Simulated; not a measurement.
# SnH5CN2Cl3 (Amm2): bands and screening cutoff converge together, part 2 of 2

Aim: vary empty bands and screening cutoff apart and together in G0W0 on SnH5CN2Cl3 (Amm2).

G0W0 on PBE, plane waves, PAW; PAW set soft_1. Known limits of the many-body steps: not at the basis limit; no spin-orbit coupling; coarse k mesh.

So far. Step 6 (155 empty bands, screening to 150 eV): The G0W0 gap on the mesh is 2.077 eV.

## 7. 807 empty bands, screening to 150 eV

File input.yaml:

```yaml
crystal:
  lattice:
    - [6.040487, 0.0, 0.0]
    - [0.0, 3.859191, 4.153885]
    - [0.0, -3.859191, 4.153885]
  atoms:
    - { symbol: Sn, position: [0.5, 0.372251, 0.372251] }
    - { symbol: H, position: [0.205496, 0.725508, 0.725508] }
    - { symbol: H, position: [0.794504, 0.725508, 0.725508] }
    - { symbol: H, position: [0.329683, 0.916176, 0.916176] }
    - { symbol: H, position: [0.670317, 0.916176, 0.916176] }
    - { symbol: H, position: [0.0, 0.053322, 0.053322] }
    - { symbol: C, position: [0.0, 0.921717, 0.921717] }
    - { symbol: "N", position: [0.191086, 0.847581, 0.847581] }
    - { symbol: "N", position: [0.808914, 0.847581, 0.847581] }
    - { symbol: Cl, position: [0.5, 0.855812, 0.351215] }
    - { symbol: Cl, position: [0.5, 0.351215, 0.855812] }
    - { symbol: Cl, position: [0.0, 0.393951, 0.393951] }
kpoints:
  mp_grid: { grid: [2, 2, 2] }
hamiltonian:
  xc: pbe
  pseudopotentials: { kind: paw, paw: { folder: soft_1 } }
scf:
  occupations: { method: fixed }
gw:
  n_empty_bands: 807
  ecut_chi: 150
  qp_bands: [v4, c4]
  qp_kpoints: band_edges
  screening: { model: contour_deformation }
```

Launch:

```bash
> dft run input.yaml --threads 2 --pin off --max-ram 92160MiB --backend cuda --events-out ev --progress --plain --runs-dir out --devices 1 --max-vram 13GiB
```

Numbers of over 12 decimals in the logs are rounded to 6 here.

The log of the run:

```text
GPUs: using 1 of 1 available (devices: 1).
[...]
GPU FFT provider: cuFFT
GPU libraries: cuBLAS 13.8.2, cuFFT 12.4.0, cuSOLVER 12.3.4
Crystal: 12 atoms, lattice volume = 193.666 Å³
Basis set: ecut = 420 eV, 3785 PW (Γ)
Bands: 39, of which v1, the nominal top of the filled ones, is band 27 counted from 1 (26 counted from 0)
Symmetry: 4 space group operations
[...]
k-points: 6 of 8
[...]
5    27      2.7262   -19.6743     1.3783   -17.5458  0.7261     1.9491     1.9761  root
     5    28      3.9796    -6.9387    -3.8326   -10.9846  0.7504     4.1945     4.1928  root
     5    29      4.3052    -7.6237    -3.9819   -11.8742  0.7479     4.5766     4.5738  root
     5    30      4.3741    -7.4015    -3.9765   -11.6396  0.7468     4.6383     4.6356  root
     5    31      5.7031    -9.3505    -4.7271   -15.2533  0.7330     7.0174     6.8789  root ?
[key lines of the parts left out:]
SCF converged after 9 iterations
Free energy (F): -10366.961973 eV
Fermi energy:    2.726207 eV
```

Elapsed: 23 s, on 1 × NVIDIA H100 80GB HBM3 (shared by 6 runs) with 2 threads of AMD EPYC 7R13 (Zen 3), shared host; peak memory 2.1 GiB; 35 s of CPU time.

The G0W0 gap on the mesh is 2.217 eV.

## 8. 1434 empty bands, screening to 220 eV

input.yaml: that of step 7 with these lines changed.

```diff
@@ -26,4 +26,4 @@
 gw:
-  n_empty_bands: 807
-  ecut_chi: 150
+  n_empty_bands: 1434
+  ecut_chi: 220
   qp_bands: [v4, c4]
```

The log of the run:

```text
GPUs: using 1 of 1 available (devices: 1).
[...]
GPU FFT provider: cuFFT
GPU libraries: cuBLAS 13.8.2, cuFFT 12.4.0, cuSOLVER 12.3.4
Crystal: 12 atoms, lattice volume = 193.666 Å³
Basis set: ecut = 420 eV, 3785 PW (Γ)
Bands: 39, of which v1, the nominal top of the filled ones, is band 27 counted from 1 (26 counted from 0)
Symmetry: 4 space group operations
[...]
k-points: 6 of 8
[...]
5    26      0.9153   -20.6598     3.3934   -16.1308  0.6910    -0.3385    -0.2204  root ?
[...]
5    28      3.9796    -6.9387    -3.8772   -10.9846  0.7501     4.1492     4.1482  root
     5    29      4.3052    -7.6237    -4.0366   -11.8742  0.7476     4.5208     4.5191  root
     5    30      4.3741    -7.4015    -4.0276   -11.6396  0.7465     4.5863     4.5846  root
     5    31      5.7031    -9.3505    -4.7980   -15.2533  0.7315     6.9021     6.8080  root
[key lines of the parts left out:]
SCF converged after 9 iterations
Free energy (F): -10366.961973 eV
Fermi energy:    2.726207 eV
```

The job ended after 39 s (1 × NVIDIA H100 80GB HBM3 (shared by 6 runs) with 2 threads; peak memory 3.5 GiB).

The G0W0 gap on the mesh is 2.301 eV.

## 9. 439 empty bands, screening to 300 eV

input.yaml: that of step 8 with these lines changed.

```diff
@@ -26,4 +26,4 @@
 gw:
-  n_empty_bands: 1434
-  ecut_chi: 220
+  n_empty_bands: 439
+  ecut_chi: 300
   qp_bands: [v4, c4]
```

The log of the run:

```text
GPUs: using 1 of 1 available (devices: 1).
[...]
GPU FFT provider: cuFFT
GPU libraries: cuBLAS 13.8.2, cuFFT 12.4.0, cuSOLVER 12.3.4
Crystal: 12 atoms, lattice volume = 193.666 Å³
Basis set: ecut = 420 eV, 3785 PW (Γ)
Bands: 39, of which v1, the nominal top of the filled ones, is band 27 counted from 1 (26 counted from 0)
Symmetry: 4 space group operations
[...]
k-points: 6 of 8
[...]
3    29      5.5246    -8.8386    -4.4861   -14.5140  0.7362     6.8668     6.7139  root ?
[...]
5    28      3.9796    -6.9387    -3.7446   -10.9846  0.7504     4.2842     4.2808  root
     5    29      4.3052    -7.6237    -3.8870   -11.8742  0.7479     4.6741     4.6687  root
     5    30      4.3741    -7.4015    -3.8818   -11.6396  0.7468     4.7355     4.7304  root
     5    31      5.7031    -9.3505    -4.4971   -15.2533  0.7317     7.1676     7.1089  root
[key lines of the parts left out:]
SCF converged after 9 iterations
Free energy (F): -10366.961973 eV
Fermi energy:    2.726207 eV
```

The job ended after 22 s (1 × NVIDIA H100 80GB HBM3 (shared by 6 runs) with 2 threads; peak memory 5.6 GiB; 33 s of CPU time).

The G0W0 gap on the mesh is 2.201 eV.

## 10. The grid

Start PBE, 2×2×2 mesh. Times are wall times on 1 × NVIDIA H100 80GB HBM3 (shared by 6 runs) with 2 threads of AMD EPYC 7R13 (Zen 3), shared host, good to a factor of about two.

```tsv
cutoff (eV)	plane waves at q = 0	bands summed	gap (eV)	Σc valence (eV)	Σc conduction (eV)	time
50	163	182	1.946	1.96	-3.52	9 s
50	163	834	1.953	1.77	-3.71	23 s
100	441	466	2.127	1.56	-3.74	17 s
100	441	2312	2.152	1.45	-3.83	2.1 min
150	819	182	2.077	1.84	-3.51	8.9 s
150	819	834	2.217	1.38	-3.83	23 s
220	1417	1461	2.301	1.25	-3.88	39 s
300	2277	466	2.201	1.48	-3.74	22 s
```

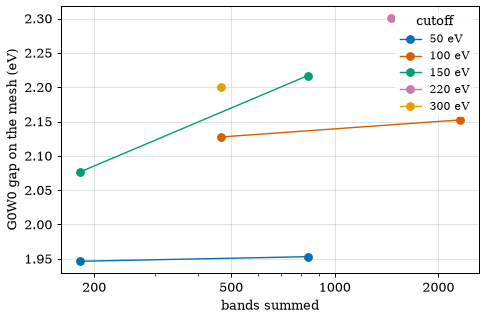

The gap against bands, one line for each screening cutoff.

## 11. Results

| Item | Value |
| --- | --- |
| 182 bands, 50 eV | 1.946 eV |
| 834 bands, 50 eV | 1.953 eV |
| 466 bands, 100 eV | 2.127 eV |
| 2312 bands, 100 eV | 2.152 eV |
| 182 bands, 150 eV | 2.077 eV |
| 834 bands, 150 eV | 2.217 eV |
| 1461 bands, 220 eV | 2.301 eV |
| 466 bands, 300 eV | 2.201 eV |
| estimated limit along the diagonal | 2.41 eV |
| mesh and start | 2×2×2, PBE |

What this shows: At 50 eV, going from 182 to 834 bands moves the gap by +0.01 eV. At 100 eV, going from 466 to 2312 bands moves the gap by +0.02 eV. At 150 eV, going from 182 to 834 bands moves the gap by +0.14 eV. At 182 bands, raising the cutoff from 50 to 150 eV moves it by +0.13 eV. At 834 bands, raising the cutoff from 50 to 150 eV moves it by +0.26 eV. At 466 bands, raising the cutoff from 100 to 300 eV moves it by +0.07 eV. Along the diagonal, where both rise together, the two highest rungs point to 2.41 eV. Gaps are over the mesh's points; an edge off the mesh would be missed. A low cutoff hides what high bands add, so a band series at one cutoff can look settled before the gap is. The 2×2×2 mesh is coarse for this cell (its supercell is 11 Å along the shortest edge). The RPA ε∞ on it, from the PBE start, is 8.56, 9.94 and 10.15; such meshes misread the long-range screening, most where the gap is narrow. The many-body steps are scalar-relativistic: spin-orbit coupling is not in them.

[Paths, hosts, dates, memory and timing lines, banners, echoed tables and standing remarks are left out of the program output.]

[Logs are printed without paths, hosts, clocks, repeated set-up lines and the standing remarks that a program may print on its own settings, such as how far it seeks lower states.]

[Runs of the session that timed out or met a known fault of the program may be left out.]

[Cells called generated may have been cut or substituted from an entry of the Crystallography Open Database or the Materials Project.]

[Hosts, paths, dates, database ids (printed as entryN), source tags and the programs' standing remarks are cut or masked in the printed files.]
